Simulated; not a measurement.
# ZrHO (doublet): PBE, BLYP, r2SCAN, B97M-V, PBE0, B3LYP, wB97M-V over vertical spin and charge gaps, def2-QZVPP

How well do these functionals follow the top wave-function level for ZrHO (doublet) over vertical spin and charge gaps?

Method: def2-QZVPP, all electrons in the functionals; program: unnamed code, Gaussian basis.

The runs, in order: PBE, BLYP, r2SCAN, B97M-V, PBE0, B3LYP, wB97M-V, at charge 0, doublet; charge 0, quartet; charge 1, singlet; charge 1, triplet (not every functional at every point).

4 further runs of the same task are left out: 2 for a known fault of the program, 2 set aside as unsound or not needed.

### Step 1. What is computed

The geometry is a PBE0/def2-TZVP stationary point (not a proven minimum). No spin-orbit coupling is included. Elements past krypton take def2 core potentials.

3 atoms, charge 0, spin multiplicity 2.

Atoms are counted from 1 here; the program's logs count them from 0.

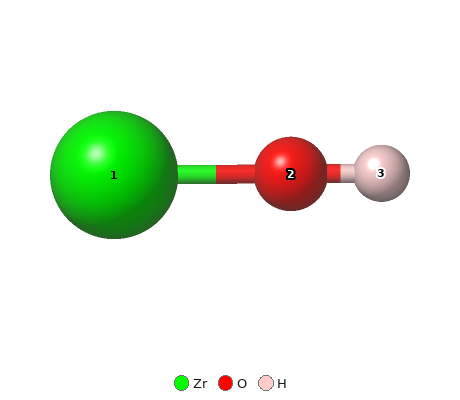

The structure; zirconium green, oxygen red, hydrogen pink; atoms are numbered from 1 in the order of the file.

No dispersion term is added; B97M-V, wB97M-V hold VV10 nonlocal correlation. B3LYP takes the VWN-RPA correlation.

The geometry shown and the zero of energy belong to the point charge 0, doublet. The yardstick, UCCSD(T), and other wave-function levels (R restricted, U unrestricted, valence and pair active spaces) come from earlier runs.

### Step 2. PBE, charge 0, doublet

File in.yaml:

```yaml
crystal:
  periodic: [false, false, false]
  atoms:
    - {symbol: Zr, position_ang: [0.000000, 0.000000, 1.558570]}
    - {symbol: O, position_ang: [0.000000, 0.000000, -0.302235]}
    - {symbol: H, position_ang: [0.000000, 0.000000, -1.256335]}
basis:
  gaussian: {orbitals: "def2-QZVPP.json"}
magnetization: {spin_polarized: true, initial_magnetization: 1}
hamiltonian: {xc: {name: PBE}}
output: {orbitals: {seedname: orbitals}}
```

Started as:

```sh
dft run in.yaml --threads 2 --pin off --events-out ev --progress --plain --max-ram 24576MiB --backend cuda --devices 0, --max-vram 18GiB
```

The log of the run (excerpt; [...] marks lines left out):

```text
Functional definition: PBE
  name "PBE"
  cite "Perdew, Burke & Ernzerhof, Phys. Rev. Lett. 77, 3865 (1996) doi:10.1103/PhysRevLett.77.3865"
  parent pbe
[...]
614 factors; their error is unknown
[...]
mean field -3341.48896394 eV, -122.7974544821 hartree, gradient 3.7e-6 eV, S^2 1.132112; 20 other end points of the search recorded, 0 dependent functions left out
reference -3341.48900275 eV, -122.7974559086 hartree; 11, 10 occupied and 157, 158 virtual orbitals, 614 factors
Total energy: -3341.48900275 eV, -122.7974559086 hartree
```

Wall time 13 s (1 × H100 (card shared with other runs) with 2 threads of AMD EPYC 7R13, shared host); peak host memory 0.85 GiB.

From the report: ⟨S²⟩ of the determinant 1.132 (pure doublet: 0.75).

### Step 3. PBE, charge 0, quartet

in.yaml, as its differences from that of step 2:

```diff
@@ -8,3 +8,3 @@
   gaussian: {orbitals: "def2-QZVPP.json"}
-magnetization: {spin_polarized: true, initial_magnetization: 1}
+magnetization: {spin_polarized: true, initial_magnetization: 3}
 hamiltonian: {xc: {name: PBE}}
```

Same command.

The log of the run (excerpt; [...] marks lines left out):

```text
Functional definition: PBE
  name "PBE"
  cite "Perdew, Burke & Ernzerhof, Phys. Rev. Lett. 77, 3865 (1996) doi:10.1103/PhysRevLett.77.3865"
  parent pbe
[...]
614 factors; their error is unknown
[...]
mean field -3341.32951963 eV, -122.7915950119 hartree, gradient 5.0e-6 eV, S^2 3.754618; 17 other end points of the search recorded, 0 dependent functions left out
reference -3341.32956447 eV, -122.7915966598 hartree; 12, 9 occupied and 156, 159 virtual orbitals, 614 factors
Total energy: -3341.32956447 eV, -122.7915966598 hartree
```

It took 18 s on 1 × H100 (card shared with other runs) with 2 threads of AMD EPYC 7R13, shared host; peak host memory 0.82 GiB.

From the report: ⟨S²⟩ of the determinant 3.755 (pure quartet: 3.75).

From charge 0, doublet: +3.7 kcal/mol.

### Step 4. PBE, charge 1, singlet

in.yaml, as its differences from that of step 3:

```diff
@@ -8,3 +8,4 @@
   gaussian: {orbitals: "def2-QZVPP.json"}
-magnetization: {spin_polarized: true, initial_magnetization: 3}
+total_charge: 1
+magnetization: {spin_polarized: true, initial_magnetization: 0}
 hamiltonian: {xc: {name: PBE}}
```

Same command.

The log of the run (excerpt; [...] marks lines left out):

```text
Functional definition: PBE
  name "PBE"
  cite "Perdew, Burke & Ernzerhof, Phys. Rev. Lett. 77, 3865 (1996) doi:10.1103/PhysRevLett.77.3865"
  parent pbe
[...]
614 factors; their error is unknown
[...]
mean field -3335.21139883 eV, -122.5667582195 hartree, gradient 2.1e-5 eV, S^2 0.996008; 13 other end points of the search recorded, 0 dependent functions left out
reference -3335.21143992 eV, -122.5667597296 hartree; 10, 10 occupied and 158, 158 virtual orbitals, 614 factors
Total energy: -3335.21143992 eV, -122.5667597296 hartree
```

Wall time 12 s (1 × H100 (card shared with other runs) with 2 threads of AMD EPYC 7R13, shared host); peak host memory 0.81 GiB.

From the report: ⟨S²⟩ of the determinant 0.996 (pure singlet: 0.00). The determinant is far from a pure spin state, so its energy mixes those of several spin states (harmless only where they are near-degenerate, as at dissociation).

From charge 0, doublet: +144.8 kcal/mol.

### Step 5. PBE, charge 1, triplet

in.yaml, as its differences from that of step 4:

```diff
@@ -9,3 +9,3 @@
 total_charge: 1
-magnetization: {spin_polarized: true, initial_magnetization: 0}
+magnetization: {spin_polarized: true, initial_magnetization: 2}
 hamiltonian: {xc: {name: PBE}}
```

Launched as before.

The log of the run (excerpt; [...] marks lines left out):

```text
Functional definition: PBE
  name "PBE"
  cite "Perdew, Burke & Ernzerhof, Phys. Rev. Lett. 77, 3865 (1996) doi:10.1103/PhysRevLett.77.3865"
  parent pbe
[...]
614 factors; their error is unknown
[...]
mean field -3335.39352420 eV, -122.5734512033 hartree, gradient 2.1e-6 eV, S^2 2.004471; 13 other end points of the search recorded, 0 dependent functions left out
reference -3335.39357076 eV, -122.5734529145 hartree; 11, 9 occupied and 157, 159 virtual orbitals, 614 factors
Total energy: -3335.39357076 eV, -122.5734529145 hartree
```

It took 13 s on 1 × H100 (card shared with other runs) with 2 threads of AMD EPYC 7R13, shared host; peak host memory 0.81 GiB.

From the report: ⟨S²⟩ of the determinant 2.004 (pure triplet: 2.00).

From charge 0, doublet: +140.6 kcal/mol.

### Step 6. BLYP, charge 0, doublet

in.yaml, as its differences from that of step 5:

```diff
@@ -8,5 +8,3 @@
   gaussian: {orbitals: "def2-QZVPP.json"}
-total_charge: 1
-magnetization: {spin_polarized: true, initial_magnetization: 2}
-hamiltonian: {xc: {name: PBE}}
-output: {orbitals: {seedname: orbitals}}
+magnetization: {spin_polarized: true, initial_magnetization: 1}
+hamiltonian: {xc: {name: BLYP}}
```

Same command.

The log of the run (excerpt; [...] marks lines left out):

```text
Functional definition: BLYP
  name "BLYP"
  cite "Becke, Phys. Rev. A 38, 3098 (1988) doi:10.1103/PhysRevA.38.3098"
  cite "Lee, Yang & Parr, Phys. Rev. B 37, 785 (1988) doi:10.1103/PhysRevB.37.785"
[...]
614 factors; their error is unknown
[...]
mean field -3342.47077178 eV, -122.8335352548 hartree, gradient 4.2e-6 eV, S^2 0.891787; 15 other end points of the search recorded, 0 dependent functions left out
reference -3342.47102234 eV, -122.8335444628 hartree; 11, 10 occupied and 157, 158 virtual orbitals, 614 factors
Total energy: -3342.47102234 eV, -122.8335444628 hartree
```

Run time: 12 s. Hardware: 1 × H100 (card shared with other runs) with 2 threads of AMD EPYC 7R13, shared host; peak host memory 0.84 GiB.

From the report: ⟨S²⟩ of the determinant 0.892 (pure doublet: 0.75).

### Step 7. BLYP, charge 0, quartet

in.yaml, as its differences from that of step 6:

```diff
@@ -8,3 +8,3 @@
   gaussian: {orbitals: "def2-QZVPP.json"}
-magnetization: {spin_polarized: true, initial_magnetization: 1}
+magnetization: {spin_polarized: true, initial_magnetization: 3}
 hamiltonian: {xc: {name: BLYP}}
```

Launched as before.

The log of the run (excerpt; [...] marks lines left out):

```text
Functional definition: BLYP
  name "BLYP"
  cite "Becke, Phys. Rev. A 38, 3098 (1988) doi:10.1103/PhysRevA.38.3098"
  cite "Lee, Yang & Parr, Phys. Rev. B 37, 785 (1988) doi:10.1103/PhysRevB.37.785"
[...]
614 factors; their error is unknown
[...]
mean field -3342.06576177 eV, -122.8186514115 hartree, gradient 8.4e-6 eV, S^2 3.752280; 20 other end points of the search recorded, 0 dependent functions left out
reference -3342.06602907 eV, -122.8186612345 hartree; 12, 9 occupied and 156, 159 virtual orbitals, 614 factors
Total energy: -3342.06602907 eV, -122.8186612345 hartree
```

It took 15 s on 1 × H100 (card shared with other runs) with 2 threads of AMD EPYC 7R13, shared host; peak host memory 0.82 GiB.

From the report: ⟨S²⟩ of the determinant 3.752 (pure quartet: 3.75).

From charge 0, doublet: +9.3 kcal/mol.

### Step 8. BLYP, charge 1, singlet

in.yaml, as its differences from that of step 7:

```diff
@@ -8,3 +8,4 @@
   gaussian: {orbitals: "def2-QZVPP.json"}
-magnetization: {spin_polarized: true, initial_magnetization: 3}
+total_charge: 1
+magnetization: {spin_polarized: true, initial_magnetization: 0}
 hamiltonian: {xc: {name: BLYP}}
```

The command is unchanged.

The log of the run (excerpt; [...] marks lines left out):

```text
Functional definition: BLYP
  name "BLYP"
  cite "Becke, Phys. Rev. A 38, 3098 (1988) doi:10.1103/PhysRevA.38.3098"
  cite "Lee, Yang & Parr, Phys. Rev. B 37, 785 (1988) doi:10.1103/PhysRevB.37.785"
[...]
614 factors; their error is unknown
[...]
mean field -3336.22275134 eV, -122.6039247387 hartree, gradient 1.7e-5 eV, S^2 0.991476; 17 other end points of the search recorded, 0 dependent functions left out
reference -3336.22300848 eV, -122.6039341886 hartree; 10, 10 occupied and 158, 158 virtual orbitals, 614 factors
Total energy: -3336.22300848 eV, -122.6039341886 hartree
```

It took 9.5 s on 1 × H100 (card shared with other runs) with 2 threads of AMD EPYC 7R13, shared host; peak host memory 0.83 GiB.

From the report: ⟨S²⟩ of the determinant 0.991 (pure singlet: 0.00). The determinant is far from a pure spin state, so its energy mixes those of several spin states (harmless only where they are near-degenerate, as at dissociation).

From charge 0, doublet: +144.1 kcal/mol.

### Step 9. BLYP, charge 1, triplet

in.yaml, as its differences from that of step 8:

```diff
@@ -9,3 +9,3 @@
 total_charge: 1
-magnetization: {spin_polarized: true, initial_magnetization: 0}
+magnetization: {spin_polarized: true, initial_magnetization: 2}
 hamiltonian: {xc: {name: BLYP}}
```

Launched as before.

The log of the run (excerpt; [...] marks lines left out):

```text
Functional definition: BLYP
  name "BLYP"
  cite "Becke, Phys. Rev. A 38, 3098 (1988) doi:10.1103/PhysRevA.38.3098"
  cite "Lee, Yang & Parr, Phys. Rev. B 37, 785 (1988) doi:10.1103/PhysRevB.37.785"
[...]
614 factors; their error is unknown
[...]
mean field -3336.34549708 eV, -122.6084355614 hartree, gradient 3.3e-5 eV, S^2 2.002412; 11 other end points of the search recorded, 0 dependent functions left out
reference -3336.34575981 eV, -122.6084452166 hartree; 11, 9 occupied and 157, 159 virtual orbitals, 614 factors
Total energy: -3336.34575981 eV, -122.6084452166 hartree
```

Wall time 8.5 s (1 × H100 (card shared with other runs) with 2 threads of AMD EPYC 7R13, shared host); peak host memory 0.81 GiB.

From the report: ⟨S²⟩ of the determinant 2.002 (pure triplet: 2.00).

From charge 0, doublet: +141.3 kcal/mol.

### Step 10. r2SCAN, charge 0, doublet

in.yaml, as its differences from that of step 9:

```diff
@@ -8,4 +8,3 @@
   gaussian: {orbitals: "def2-QZVPP.json"}
-total_charge: 1
-magnetization: {spin_polarized: true, initial_magnetization: 2}
-hamiltonian: {xc: {name: BLYP}}
+magnetization: {spin_polarized: true, initial_magnetization: 1}
+hamiltonian: {xc: {name: r2SCAN}}
```

Same command.

The log of the run (excerpt; [...] marks lines left out):

```text
Functional definition: r2SCAN
  name "r2SCAN"
  cite "Furness, Kaplan, Ning, Perdew & Sun, J. Phys. Chem. Lett. 11, 8208 (2020) doi:10.1021/acs.jpclett.0c02405"
  cite "Furness, Kaplan, Ning, Perdew & Sun, J. Phys. Chem. Lett. 11, 9248 (2020) doi:10.1021/acs.jpclett.0c03077"
  parent r2scan
[...]
614 factors; their error is unknown
[...]
mean field -3342.89308462 eV, -122.8490549656 hartree, gradient 1.5e-6 eV, S^2 1.353671; 20 other end points of the search recorded, 0 dependent functions left out
reference -3342.89311382 eV, -122.8490560385 hartree; 11, 10 occupied and 157, 158 virtual orbitals, 614 factors
Total energy: -3342.89311382 eV, -122.8490560385 hartree
```

It took 23 s on 1 × H100 (card shared with other runs) with 2 threads of AMD EPYC 7R13, shared host; peak host memory 0.87 GiB.

From the report: ⟨S²⟩ of the determinant 1.354 (pure doublet: 0.75). The determinant is far from a pure spin state, so its energy mixes those of several spin states (harmless only where they are near-degenerate, as at dissociation).

### Step 11. r2SCAN, charge 0, quartet

in.yaml, as its differences from that of step 10:

```diff
@@ -8,3 +8,3 @@
   gaussian: {orbitals: "def2-QZVPP.json"}
-magnetization: {spin_polarized: true, initial_magnetization: 1}
+magnetization: {spin_polarized: true, initial_magnetization: 3}
 hamiltonian: {xc: {name: r2SCAN}}
```

Same command.

The log of the run (excerpt; [...] marks lines left out):

```text
Functional definition: r2SCAN
  name "r2SCAN"
  cite "Furness, Kaplan, Ning, Perdew & Sun, J. Phys. Chem. Lett. 11, 8208 (2020) doi:10.1021/acs.jpclett.0c02405"
  cite "Furness, Kaplan, Ning, Perdew & Sun, J. Phys. Chem. Lett. 11, 9248 (2020) doi:10.1021/acs.jpclett.0c03077"
  parent r2scan
[...]
614 factors; their error is unknown
[...]
mean field -3342.80587212 eV, -122.8458499653 hartree, gradient 2.9e-5 eV, S^2 3.755864; 17 other end points of the search recorded, 0 dependent functions left out
reference -3342.80589738 eV, -122.8458508935 hartree; 12, 9 occupied and 156, 159 virtual orbitals, 614 factors
Total energy: -3342.80589738 eV, -122.8458508935 hartree
```

Wall time 17 s (1 × H100 (card shared with other runs) with 2 threads of AMD EPYC 7R13, shared host); peak host memory 0.85 GiB.

From the report: ⟨S²⟩ of the determinant 3.756 (pure quartet: 3.75).

From charge 0, doublet: +2.0 kcal/mol.

### Step 12. r2SCAN, charge 1, singlet

in.yaml, as its differences from that of step 11:

```diff
@@ -8,3 +8,4 @@
   gaussian: {orbitals: "def2-QZVPP.json"}
-magnetization: {spin_polarized: true, initial_magnetization: 3}
+total_charge: 1
+magnetization: {spin_polarized: true, initial_magnetization: 0}
 hamiltonian: {xc: {name: r2SCAN}}
```

Launched as before.

The log of the run (excerpt; [...] marks lines left out):

```text
Functional definition: r2SCAN
  name "r2SCAN"
  cite "Furness, Kaplan, Ning, Perdew & Sun, J. Phys. Chem. Lett. 11, 8208 (2020) doi:10.1021/acs.jpclett.0c02405"
  cite "Furness, Kaplan, Ning, Perdew & Sun, J. Phys. Chem. Lett. 11, 9248 (2020) doi:10.1021/acs.jpclett.0c03077"
  parent r2scan
[...]
614 factors; their error is unknown
[...]
mean field -3336.69584920 eV, -122.6213107646 hartree, gradient 2.0e-5 eV, S^2 1.002113; 13 other end points of the search recorded, 0 dependent functions left out
reference -3336.69586694 eV, -122.6213114164 hartree; 10, 10 occupied and 158, 158 virtual orbitals, 614 factors
Total energy: -3336.69586694 eV, -122.6213114164 hartree
```

It took 15 s on 1 × H100 (card shared with other runs) with 2 threads of AMD EPYC 7R13, shared host; peak host memory 0.87 GiB.

From the report: ⟨S²⟩ of the determinant 1.002 (pure singlet: 0.00). The determinant is far from a pure spin state, so its energy mixes those of several spin states (harmless only where they are near-degenerate, as at dissociation).

From charge 0, doublet: +142.9 kcal/mol.

### Step 13. r2SCAN, charge 1, triplet

in.yaml, as its differences from that of step 12:

```diff
@@ -9,3 +9,3 @@
 total_charge: 1
-magnetization: {spin_polarized: true, initial_magnetization: 0}
+magnetization: {spin_polarized: true, initial_magnetization: 2}
 hamiltonian: {xc: {name: r2SCAN}}
```

Launched as before.

The log of the run (excerpt; [...] marks lines left out):

```text
Functional definition: r2SCAN
  name "r2SCAN"
  cite "Furness, Kaplan, Ning, Perdew & Sun, J. Phys. Chem. Lett. 11, 8208 (2020) doi:10.1021/acs.jpclett.0c02405"
  cite "Furness, Kaplan, Ning, Perdew & Sun, J. Phys. Chem. Lett. 11, 9248 (2020) doi:10.1021/acs.jpclett.0c03077"
  parent r2scan
[...]
614 factors; their error is unknown
[...]
mean field -3336.91441669 eV, -122.6293429714 hartree, gradient 8.3e-6 eV, S^2 2.006903; 13 other end points of the search recorded, 0 dependent functions left out
reference -3336.91443416 eV, -122.6293436135 hartree; 11, 9 occupied and 157, 159 virtual orbitals, 614 factors
Total energy: -3336.91443416 eV, -122.6293436135 hartree
```

Run time: 18 s. Hardware: 1 × H100 (card shared with other runs) with 2 threads of AMD EPYC 7R13, shared host; peak host memory 0.87 GiB.

From the report: ⟨S²⟩ of the determinant 2.007 (pure triplet: 2.00).

From charge 0, doublet: +137.9 kcal/mol.

### Step 14. B97M-V, charge 0, doublet

in.yaml, as its differences from that of step 13:

```diff
@@ -8,4 +8,3 @@
   gaussian: {orbitals: "def2-QZVPP.json"}
-total_charge: 1
-magnetization: {spin_polarized: true, initial_magnetization: 2}
-hamiltonian: {xc: {name: r2SCAN}}
+magnetization: {spin_polarized: true, initial_magnetization: 1}
+hamiltonian: {xc: {name: B97M-V}}
```

The command is unchanged.

The log of the run (excerpt; [...] marks lines left out):

```text
Functional definition: B97M-V
  name "B97M-V"
  cite "Mardirossian & Head-Gordon, J. Chem. Phys. 142, 074111 (2015) doi:10.1063/1.4907719"
  cite "Becke, J. Chem. Phys. 107, 8554 (1997) doi:10.1063/1.475007"
  cite "Vydrov & Van Voorhis, J. Chem. Phys. 133, 244103 (2010) doi:10.1063/1.3521275"
  # Of w^i u^j: cxij and so on, Table III.
[...]
  gx(w, u) = cx00 + cx01*u + cx02*u^2 + (cx10 + cx11*u)*w
[...]
  gos(w, u) = cos00 + cos01*u + cos03*u^3 + cos10*w + cos32*w^3*u^2
[...]
      + integral(e_c_pw_mod_opposite_spin*gos(b97_w_opposite, b97_u_opposite)) + vv10(b, c)
614 factors; their error is unknown
[...]
mean field -3342.92257591 eV, -122.8501387503 hartree, gradient 4.0e-6 eV, S^2 0.846588; 13 other end points of the search recorded, 0 dependent functions left out
reference -3342.92263215 eV, -122.8501408171 hartree; 11, 10 occupied and 157, 158 virtual orbitals, 614 factors
Total energy: -3342.92263215 eV, -122.8501408171 hartree
```

It took 33 s on 1 × H100 (card shared with other runs) with 2 threads of AMD EPYC 7R13, shared host; peak host memory 0.97 GiB.

From the report: ⟨S²⟩ of the determinant 0.847 (pure doublet: 0.75).

### Step 15. B97M-V, charge 0, quartet

in.yaml, as its differences from that of step 14:

```diff
@@ -8,3 +8,3 @@
   gaussian: {orbitals: "def2-QZVPP.json"}
-magnetization: {spin_polarized: true, initial_magnetization: 1}
+magnetization: {spin_polarized: true, initial_magnetization: 3}
 hamiltonian: {xc: {name: B97M-V}}
```

Same command.

The log of the run (excerpt; [...] marks lines left out):

```text
Functional definition: B97M-V
  name "B97M-V"
  cite "Mardirossian & Head-Gordon, J. Chem. Phys. 142, 074111 (2015) doi:10.1063/1.4907719"
  cite "Becke, J. Chem. Phys. 107, 8554 (1997) doi:10.1063/1.475007"
  cite "Vydrov & Van Voorhis, J. Chem. Phys. 133, 244103 (2010) doi:10.1063/1.3521275"
  # Of w^i u^j: cxij and so on, Table III.
[...]
  gx(w, u) = cx00 + cx01*u + cx02*u^2 + (cx10 + cx11*u)*w
[...]
  gos(w, u) = cos00 + cos01*u + cos03*u^3 + cos10*w + cos32*w^3*u^2
[...]
      + integral(e_c_pw_mod_opposite_spin*gos(b97_w_opposite, b97_u_opposite)) + vv10(b, c)
614 factors; their error is unknown
[...]
mean field -3342.63996871 eV, -122.8397531272 hartree, gradient 2.2e-5 eV, S^2 3.756784; 20 other end points of the search recorded, 0 dependent functions left out
reference -3342.64004050 eV, -122.8397557656 hartree; 12, 9 occupied and 156, 159 virtual orbitals, 614 factors
Total energy: -3342.64004050 eV, -122.8397557656 hartree
```

Wall time 37 s (1 × H100 (card shared with other runs) with 2 threads of AMD EPYC 7R13, shared host); peak host memory 0.96 GiB.

From the report: ⟨S²⟩ of the determinant 3.757 (pure quartet: 3.75).

From charge 0, doublet: +6.5 kcal/mol.

### Step 16. B97M-V, charge 1, singlet

in.yaml, as its differences from that of step 15:

```diff
@@ -8,3 +8,4 @@
   gaussian: {orbitals: "def2-QZVPP.json"}
-magnetization: {spin_polarized: true, initial_magnetization: 3}
+total_charge: 1
+magnetization: {spin_polarized: true, initial_magnetization: 0}
 hamiltonian: {xc: {name: B97M-V}}
```

The command is unchanged.

The log of the run (excerpt; [...] marks lines left out):

```text
Functional definition: B97M-V
  name "B97M-V"
  cite "Mardirossian & Head-Gordon, J. Chem. Phys. 142, 074111 (2015) doi:10.1063/1.4907719"
  cite "Becke, J. Chem. Phys. 107, 8554 (1997) doi:10.1063/1.475007"
  cite "Vydrov & Van Voorhis, J. Chem. Phys. 133, 244103 (2010) doi:10.1063/1.3521275"
  # Of w^i u^j: cxij and so on, Table III.
[...]
  gx(w, u) = cx00 + cx01*u + cx02*u^2 + (cx10 + cx11*u)*w
[...]
  gos(w, u) = cos00 + cos01*u + cos03*u^3 + cos10*w + cos32*w^3*u^2
[...]
      + integral(e_c_pw_mod_opposite_spin*gos(b97_w_opposite, b97_u_opposite)) + vv10(b, c)
614 factors; their error is unknown
[...]
mean field -3336.50291416 eV, -122.6142205325 hartree, gradient 1.6e-5 eV, S^2 1.001510; 7 other end points of the search recorded, 0 dependent functions left out
reference -3336.50297446 eV, -122.6142227483 hartree; 10, 10 occupied and 158, 158 virtual orbitals, 614 factors
Total energy: -3336.50297446 eV, -122.6142227483 hartree
```

It took 31 s on 1 × H100 (card shared with other runs) with 2 threads of AMD EPYC 7R13, shared host; peak host memory 0.93 GiB.

From the report: ⟨S²⟩ of the determinant 1.002 (pure singlet: 0.00). The determinant is far from a pure spin state, so its energy mixes those of several spin states (harmless only where they are near-degenerate, as at dissociation).

From charge 0, doublet: +148.0 kcal/mol.

[end of part 1 of 2]
